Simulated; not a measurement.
**AlC+ (triplet): inputs that go wrong**

2 inputs are run for AlC+ (triplet) as typed; the log has to tell whether the result can be used and what must change.

Method: the settings change from run to run; program: unnamed code, Gaussian basis.

13 further runs of the same task are left out: 5 that didn't finish, 8 set aside as unsound or not needed.

## Step 1: The geometry

The geometry is a PBE0/def2-TZVP stationary point (not a proven minimum) of the parent state, kept for this charge and spin.

2 atoms, charge 1, spin multiplicity 3.

Atoms are counted from 1 here; the program's logs count them from 0.

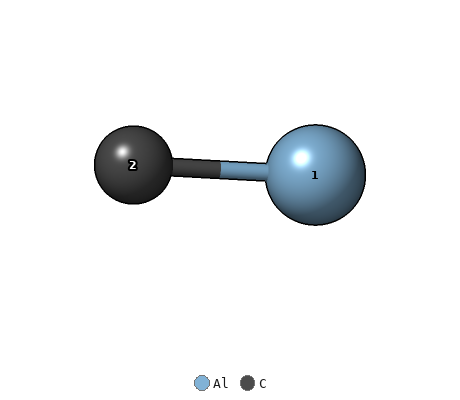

The structure; aluminium light blue, carbon dark grey; atoms are numbered from 1 in the order of the file.

## Step 2: Input 1

Input file in.yaml:

```yaml
crystal:
  periodic: [false, false, false]
  atoms:
    - {symbol: Al, position_ang: [0.000000, 0.000000, 0.000000]}
    - {symbol: C, position_ang: [0.000000, 0.000000, 1.955903]}
basis:
  gaussian: {orbitals: "6-31G*"}
total_charge: 1
magnetization: {spin_polarized: false, initial_magnetization: 2}
correlation: {active_space: {window: {electrons: 4, orbitals: 4}, fixed_orbitals: true}}
charge: 1
```

Run with:

```sh
dft run in.yaml --threads 1 --pin off --events-out ev --progress --plain --max-ram 2393MiB
```

Log:

```text
Error: YAML parse error: error: line 11 column 1: unknown field `charge`, expected one of crystal, accuracy, basis, kpoints, hamiltonian, magnetization, projection, total_charge, correlation, batch, efield, external_charges, scf, relax, neb, saddle, md, ramp, phonons, dielectric, real_time, elastic, magnetic_configurations, gw, evaluate, workflow, output, checkpoint, execution
  --> <input>:11:1
   |
 9 | magnetization: {spin_polarized: false, initial_magnetization: 2}
10 | correlation: {active_space: {window: {electrons: 4, orbitals: 4},…
11 | charge: 1
   | ^ unknown field `charge`, expected one of crystal, accuracy, basis, kpoints, hamiltonian, magnetization, projection, total_charge, correlation, batch, efield, external_charges, scf, relax, neb, saddle, md, ramp, phonons, dielectric, real_time, elastic, magnetic_configurations, gw, evaluate, workflow, output, checkpoint, execution
```

Run time: 0.03 s. Hardware: 1 thread of Arm Neoverse V2, shared host.

What is wrong: The run was refused. The input holds a key that the program doesn't read here. Fix: remove it or spell it as the reference does.

## Step 3: Input 2

Input file in.yaml:

```yaml
crystal:
  periodic: [false, false, false]
  atoms:
    - {symbol: Al, position_ang: [0.000000, 0.000000, 0.000000]}
    - {symbol: C, position_ang: [0.000000, 0.000000, 1.955903]}
basis:
  gaussian: {orbitals: 6-31G}
total_charge: 1
magnetization: {spin_polarized: false, initial_magnetization: 2}
correlation: {method: fic_mrcisd_q, electrons: valence, active_space: {window: {electrons: 2, orbitals: 1}}}
```

Launched as before.

Log:

```text
Functional definition: HF
  name "HF"
  cite "Fock, Z. Phys. 61, 126 (1930) doi:10.1007/BF01340294"
  parent pbe
  exchange = exact_x
  correlation = 0
265 factors; integrals over basis functions are off by at most 1.1e-4 eV
mean field evaluation 1: about -7596.3646 eV, gradient 2.4e1 eV
mean field evaluation 2: about -7596.4084 eV, gradient 2.4e1 eV
mean field evaluation 4: about -7598.9454 eV, gradient 5.4e0 eV
mean field evaluation 8: about -7599.4370 eV, gradient 7.3e-1 eV
mean field evaluation 16: about -7599.6006 eV, gradient 7.0e-2 eV
mean field evaluation 32: about -7599.8298 eV, gradient 1.3e-1 eV
mean field evaluation 64: about -7596.1654 eV, gradient 1.6e0 eV
mean field evaluation 96: about -7599.6008 eV, gradient 7.6e-5 eV
mean field evaluation 128: about -7599.8321 eV, gradient 4.1e-3 eV
mean field evaluation 160: about -7599.8209 eV, gradient 4.0e-1 eV
mean field evaluation 192: about -7599.2874 eV, gradient 2.3e0 eV
mean field evaluation 224: about -7599.5972 eV, gradient 6.1e-2 eV
mean field evaluation 256: about -7599.8310 eV, gradient 2.8e-4 eV
mean field -7599.83214430 eV, -279.2886799518 hartree, gradient 9.9e-7 eV, S^2 2.000000; 16 other end points of the search recorded, 0 dependent functions left out
reference -7599.83096779 eV, -279.2886367159 hartree; 10, 8 occupied and 12, 14 virtual orbitals, 265 factors
Error: 2 electrons in 1 orbitals form no window around the highest filled level of the reference
```

It took 0.39 s on 1 thread of Arm Neoverse V2, shared host.

Diagnosis: The run stopped with an error. The active window can't be built from these electrons and orbitals. To mend it, choose counts that fit the spin, the electrons and the basis.

## Step 4: Summary

```
input                level                ended                                                               cause    time
    1    CASCI(4,4)/6-31G*              refused            the input holds a key that the program doesn't read here  0.03 s
    2  MRCISD+Q(2,1)/6-31G  stopped by an error  the active window can't be built from these electrons and orbitals  0.39 s
```

1 refused, 1 stopped by an error.
